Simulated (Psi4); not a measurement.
# B3LYP/aug-cc-pVDZ run of C2H2O (ethenone)

What is the vertical ionisation energy of C2H2O (ethenone) at B3LYP/aug-cc-pVDZ? 

Program for the calculation: Psi4 1.11.

2 further runs of the same task are left out: 1 that didn't finish, 1 set aside as unsound or not needed.

**Measured values to compare with.**

NIST CCCBDB quotes, for the gas: dipole moment 1.42 D.

The results are compared with them further down.

### 1 The molecule

C2H2O has 5 atoms, charge 0, and is taken as a singlet. As SMILES, `C=C=O`. Geometry: relaxed at PBE0-D4/def2-TZVP.

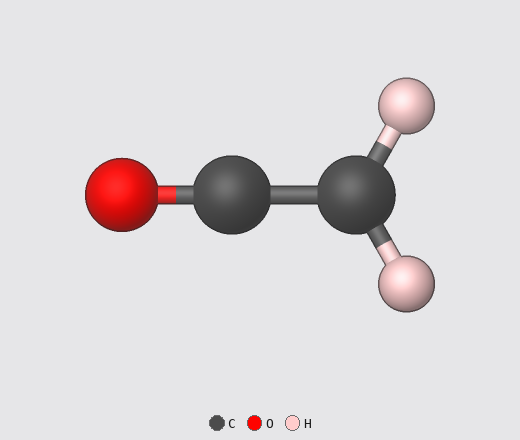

Viewed from a chosen angle; carbon dark grey, oxygen red, hydrogen pink.

### 2 Energy and gradient at B3LYP/aug-cc-pVDZ

The input, input.in:

```
memory 1600 mb

molecule mol {
  0 1
  C     -0.361800     0.279000    -0.270700
  C      0.535300    -0.429800     0.362500
  O      1.329000    -1.057000     0.922700
  H     -1.204100    -0.217300    -0.729100
  H     -0.248500     1.351400    -0.326800
  symmetry c1
}

set puream true
set e_convergence 1e-09
set d_convergence 1e-08
set scf_type pk
set dft_radial_points 99
set dft_spherical_points 590

e_tot, wfn = gradient('b3lyp/aug-cc-pVDZ', return_wfn=True)
oeprop(wfn, 'MULLIKEN_CHARGES', 'WIBERG_LOWDIN_INDICES', 'MAYER_INDICES')
```

Command:

```bash
psi4 -i input.in -o input.out -n 1
```

input.out, shortened:

```text
[...]
  Running in c1 symmetry.
[...]
  Nuclear repulsion =   58.789494011643441
[...]
  Multiplicity = 1
[...]
  Nalpha       = 11
  Nbeta        = 11
[...]
    Number of basis functions: 87
[...]
   @RKS iter   1:  -152.36983200172386   -3.22659e-01   8.21593e-03 DIIS/ADIIS
[...]
   @RKS iter  10:  -152.62325386983852   -3.04397e-11   7.27480e-09 DIIS
[...]
    Orbital Energies [Eh]
    ---------------------
    Doubly Occupied:
       1A    -19.221189     2A    -10.319206     3A    -10.199794
       4A     -1.135817     5A     -0.788854     6A     -0.549968
       7A     -0.498976     8A     -0.497128     9A     -0.463267
      10A     -0.416597    11A     -0.253816
[...]
  @RKS Final Energy:  -152.62325386983852
   => Energetics <=
    Nuclear Repulsion Energy =             58.7894940116434412
    One-Electron Energy =                -322.4372123755546227
    Two-Electron Energy =                 127.2974256268454809
    DFT Exchange-Correlation Energy =     -16.2729611327728136
    Empirical Dispersion Energy =           0.0000000000000000
    VV10 Nonlocal Energy =                  0.0000000000000000
    Total Energy =                       -152.6232538698384928
[...]
 Multipole Moments:
 ------------------------------------------------------------------------------------
     Multipole            Electronic (a.u.)      Nuclear  (a.u.)        Total (a.u.)
 ------------------------------------------------------------------------------------
 L = 1.  Multiply by 2.5417464519 to convert [e a0] to [Debye]
 Dipole X            :          1.9326654           -2.3341817           -0.4015164
 Dipole Y            :         -1.5271251            1.8444125            0.3172874
 Dipole Z            :          1.3641048           -1.6474784           -0.2833736
 Magnitude           :                                                    0.5849678
[...]
  -Total Gradient:
     Atom            X                  Y                   Z
    ------   -----------------  -----------------  -----------------
       1        0.006717181787    -0.005358609555     0.004745268731
       2        0.005898361523    -0.004643880746     0.004163178005
       3       -0.016506000751     0.013036390740    -0.011650351172
       4        0.003936757169     0.001741455261     0.002210641359
       5       -0.000046099225    -0.004775514447     0.000531404453
[...]
  Mulliken Charges: (a.u.)
   Center  Symbol    Alpha    Beta     Spin     Total
       1     C     2.57687  2.57687  0.00000  0.84627
       2     C     2.89939  2.89939  0.00000  0.20121
       3     O     4.12524  4.12524  0.00000 -0.25048
       4     H     0.69929  0.69929  0.00000 -0.39858
       5     H     0.69921  0.69921  0.00000 -0.39842
   Total alpha = 11.00000, Total beta = 11.00000, Total charge = -0.00000
  Mayer Bond Indices:
[...]
```

Run time: 23 s. Hardware: 1 thread of AMD EPYC 7R43 (Zen 3), shared host; peak memory 1 GiB.

### 3 The doublet cation at the same level

The input, c2h2o.xyz:

```xyz
5
C2H2O
C     -0.361800     0.279000    -0.270700
C      0.535300    -0.429800     0.362500
O      1.329000    -1.057000     0.922700
H     -1.204100    -0.217300    -0.729100
H     -0.248500     1.351400    -0.326800
```

The input, calc.py:

```python
import psi4

psi4.set_memory(1600000000)
psi4.set_num_threads(1)
psi4.set_output_file('c2h2o.out', False)

with open('c2h2o.xyz') as f:
    atoms = ''.join(f.readlines()[2:])
geom = psi4.geometry('1 2\n' + atoms + 'symmetry c1\nno_reorient\nno_com')

options = {'reference': 'uks', 'puream': True, 'e_convergence': 1e-09, 'd_convergence': 1e-08, 'scf_type': 'pk', 'dft_radial_points': 99, 'dft_spherical_points': 590, 'maxiter': 200}
psi4.set_options(options)

E = psi4.gradient("b3lyp/aug-cc-pVDZ")
print('gradient / Eh bohr^-1')
print(E.np.round(6))
```

Command:

```bash
python calc.py
```

c2h2o.out, shortened:

```text
[...]
  Running in c1 symmetry.
[...]
  Nuclear repulsion =   58.789494011643441
[...]
  Multiplicity = 2
[...]
  Nalpha       = 11
  Nbeta        = 10
[...]
    Number of basis functions: 87
[...]
   @UKS iter   1:  -152.18062397065171   -1.33451e-01   4.78673e-03 ADIIS/DIIS
[...]
   @UKS iter  12:  -152.26343969376205   -1.53477e-11   7.13757e-09 DIIS
[...]
   @S^2 Observed:                7.587803035E-01
[...]
  @UKS Final Energy:  -152.26343969376205
   => Energetics <=
    Nuclear Repulsion Energy =             58.7894940116434412
    One-Electron Energy =                -315.4947799680723506
    Two-Electron Energy =                 120.4414421437889047
    DFT Exchange-Correlation Energy =     -15.9995958811220476
    Empirical Dispersion Energy =           0.0000000000000000
    VV10 Nonlocal Energy =                  0.0000000000000000
    Total Energy =                       -152.2634396937620522
[...]
 Multipole Moments:
 ------------------------------------------------------------------------------------
     Multipole            Electronic (a.u.)      Nuclear  (a.u.)        Total (a.u.)
 ------------------------------------------------------------------------------------
 L = 1.  Multiply by 2.5417464519 to convert [e a0] to [Debye]
 Dipole X            :        -19.3823812           19.3137569           -0.0686243
 Dipole Y            :         15.5875185          -15.5462099            0.0413086
 Dipole Z            :        -13.0720934           12.9947017           -0.0773917
 Magnitude           :                                                    0.1113785
[...]
  -Total Gradient:
     Atom            X                  Y                   Z
    ------   -----------------  -----------------  -----------------
       1        0.041231656795    -0.032628736858     0.029105150086
       2       -0.080952864692     0.063981689429    -0.057137504460
       3        0.029696070964    -0.023472598115     0.020959482336
       4        0.010344649654     0.004801915733     0.005782485237
       5       -0.000319338089    -0.012682408470     0.001290509969
[...]
```

On the terminal:

```text
gradient / Eh bohr^-1
[[ 0.041232 -0.032629  0.029105]
 [-0.080953  0.063982 -0.057138]
 [ 0.029696 -0.023473  0.020959]
 [ 0.010345  0.004802  0.005782]
 [-0.000319 -0.012682  0.001291]]
```

Run time: 38 s. Hardware: 1 thread of AMD EPYC 7R43 (Zen 3), shared host; peak memory 1 GiB.

### 4 Summary of results

At B3LYP/aug-cc-pVDZ:

```
                                          quantity          value
                       singlet C2H2O: total energy  -152.62325 Eh
                      singlet C2H2O: dipole moment         1.49 D
                        singlet C2H2O: HOMO energy       -6.91 eV
                        singlet C2H2O: LUMO energy       -1.25 eV
                      singlet C2H2O: HOMO–LUMO gap        5.65 eV
           singlet C2H2O: largest force on an atom     1.236 eV/Å
                      doublet cation: total energy  -152.26344 Eh
doublet cation: HOMO energy (highest over α and β)      -16.38 eV
 doublet cation: LUMO energy (lowest over α and β)      -12.71 eV
                              doublet cation: ⟨S²⟩          0.759
          doublet cation: largest force on an atom     6.065 eV/Å
vertical ionisation energy (to the doublet cation)       9.791 eV
```

In words: Removing an electron at fixed nuclei costs 9.79 eV (226 kcal/mol). The largest force (singlet C2H2O) is 1.24 eV/Å: the shape isn't a stationary point for this species at this level. The negative HOMO energy of the first species, 6.91 eV, lies 2.88 eV below that difference. At B3LYP/aug-cc-pVDZ: The measured dipole moment is 1.42 D (NIST CCCBDB); the computed value is 0.07 D (5 %) too high.
